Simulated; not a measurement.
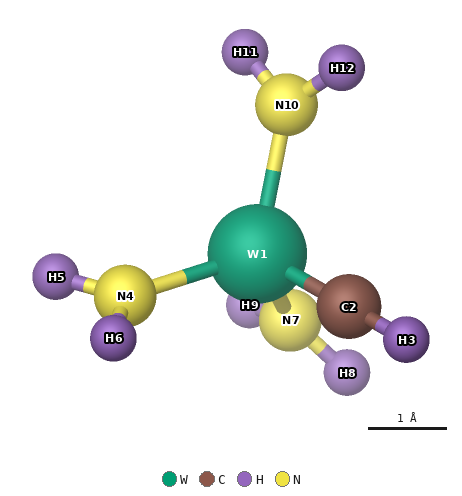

**Figure 1.** The structure (ball-and-stick view, seen at a tilt; atoms are numbered from 1 in the order of the input). Sticks mark near contacts. Bond lengths as drawn: C–H 1.09 Å, C–W 1.74 Å, H–N 1.01 to 1.02 Å and N–W 1.96 Å.

Single-point calculation, with input and output: CH₇N₃W (charge +1)

System: CH₇N₃W (W(CH)(NH2)3), charge +1, multiplicity 2.
Method: UKS PBE-D4/def2-TZVP.

The geometry comes from this level: PBE0-D4/def2-SVP.

The input:
```yaml
crystal:
  periodic: [false, false, false]
  atoms:
    - {symbol: W, position_ang: [0.000190, 0.000206, 0.034594]}
    - {symbol: C, position_ang: [0.005598, 0.010124, 1.777377]}
    - {symbol: H, position_ang: [0.008990, 0.016279, 2.869867]}
    - {symbol: N, position_ang: [1.908426, -0.026373, -0.416333]}
    - {symbol: H, position_ang: [2.236169, -0.035927, -1.380860]}
    - {symbol: H, position_ang: [2.700623, -0.032773, 0.215891]}
    - {symbol: N, position_ang: [-0.935279, 1.663381, -0.417158]}
    - {symbol: H, position_ang: [-1.320322, 2.356011, 0.214768]}
    - {symbol: H, position_ang: [-1.099926, 1.946465, -1.381815]}
    - {symbol: N, position_ang: [-0.976838, -1.643996, -0.398231]}
    - {symbol: H, position_ang: [-1.148582, -1.933916, -1.359615]}
    - {symbol: H, position_ang: [-1.379059, -2.319471, 0.241515]}
basis:
  gaussian: {orbitals: def2-TZVP, initial_orbitals: start.molden}
total_charge: 1
magnetization: {spin_polarized: true, initial_magnetization: 1}
hamiltonian: {xc: pbe, dispersion: d4}
scf: {omitted_lower_state_checks: [starts]}
output: {orbitals: {seedname: orbitals}}
```

Command:
```bash
dft run in.yaml --threads 4 --pin off --events-out ev --progress --plain --max-ram 4787MiB
```

The program's output:
```
Functional definition: PBE
  name "PBE"
  cite "Perdew, Burke & Ernzerhof, Phys. Rev. Lett. 77, 3865 (1996) doi:10.1103/PhysRevLett.77.3865"
  parent pbe
  parameter kappa = 0.804
  parameter beta = 0.06672455060314922
  exchange = pbe_x(kappa = kappa, mu = beta*pi^2/3)
  correlation = pbe_c(beta = beta)
these checks for a lower state are left out or cut short: starts
1277 factors; their error is unknown
mean field evaluation 1: about -7436.9155 eV, gradient 6.9e0 eV
mean field evaluation 2: about -7437.0927 eV, gradient 4.7e-1 eV
mean field evaluation 4: about -7437.2238 eV, gradient 3.8e-1 eV
mean field evaluation 8: about -7437.2448 eV, gradient 9.5e-3 eV
mean field evaluation 16: about -7437.2448 eV, gradient 1.4e-4 eV
mean field -7437.24482511 eV, -273.3137061773 hartree, gradient 1.8e-6 eV, S^2 0.757567; 0 other end points of the search recorded, 0 dependent functions left out
reference -7437.24486754 eV, -273.3137077363 hartree; 24, 23 occupied and 182, 183 virtual orbitals, 1277 factors
Total energy: -7437.49535904 eV, -273.3229131293 hartree
Checks for a lower state left out: starts
```

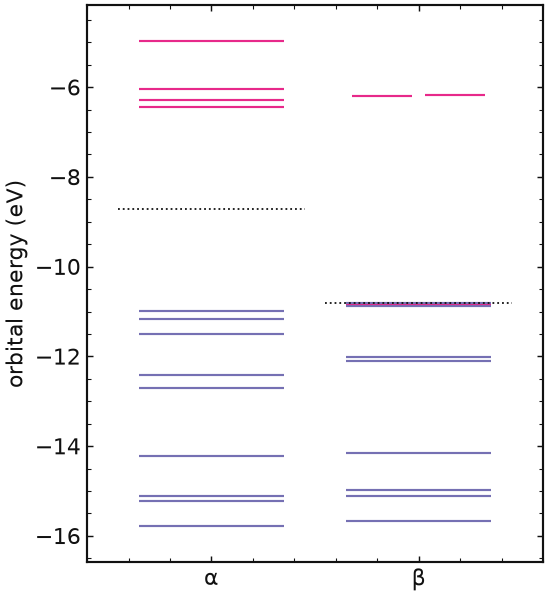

**Figure 2.** Orbital energies near the frontier for α and β spins; the dotted line parts filled from empty levels, and levels within 0.02 eV of each other stand side by side. α: highest filled −10.99 eV, lowest empty −6.44 eV, 4.55 eV apart; β: highest filled −10.80 eV, lowest empty −10.82 eV, −0.02 eV apart.

Summary:

```json
{"quantity": "outcome", "value": "converged"}
{"quantity": "total energy", "value": "−7437.4954 eV"}
{"quantity": "mean-field energy", "value": "−7437.2449 eV"}
{"quantity": "dispersion energy", "value": "−0.2505 eV"}
{"quantity": "⟨S²⟩", "value": "0.758"}
{"quantity": "SCF solution under orbital rotations", "value": "stable"}
{"quantity": "HOMO (either spin)", "value": "−10.80 eV"}
{"quantity": "LUMO (either spin)", "value": "−10.82 eV"}
{"quantity": "hardware", "value": "4 threads of Arm Neoverse V1, 23 GiB of memory available, shared host"}
{"quantity": "wall time", "value": "11 s (CPU time 40 s)"}
{"quantity": "peak memory", "value": "0.56 GiB"}
```
